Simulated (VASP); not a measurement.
# The crystal structure of YVO₄

YVO₄ in the tetragonal space group I4₁/amd, with a = 7.043 Å and c = 6.198 Å. The picture shows the structure after relaxing cell and atoms with LDA in VASP.

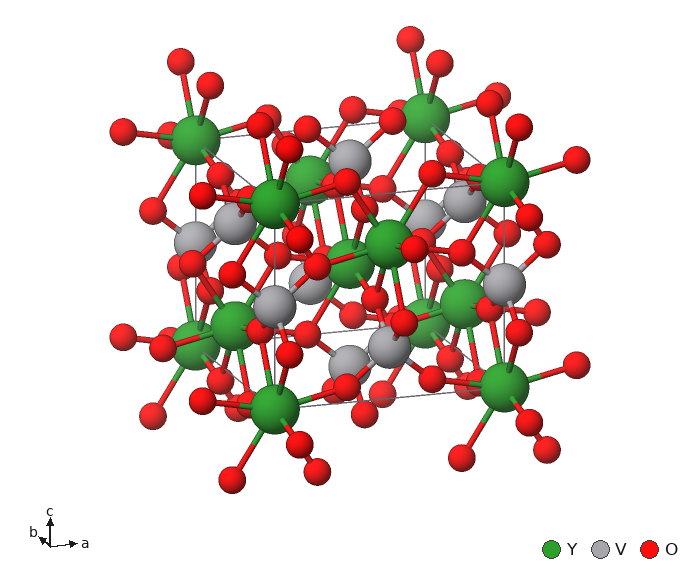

Thin lines mark the conventional cell. Atoms beyond the cell are drawn where they complete the neighbours of those inside.

Around each Y lie eight O, four at 2.26 Å and four at 2.40 Å. Each V has four O neighbours, 1.70 Å away, at the corners of a distorted tetrahedron. No two VO₄ tetrahedra have an atom in common. Each O is bound to one V and two Y. The bonds link all atoms into one three-dimensional net.

The conventional cell holds 4 formula units in 307.4 Å³, which makes a density of 4.40 g/cm³.

Run time: 5.4 min on 16 MPI ranks of Intel Xeon 6975P-C (Granite Rapids), shared host (VASP, cell relaxation, LDA, spin-polarised, YVO4, 12 atoms, k-mesh 6×6×6, cutoff 520 eV).
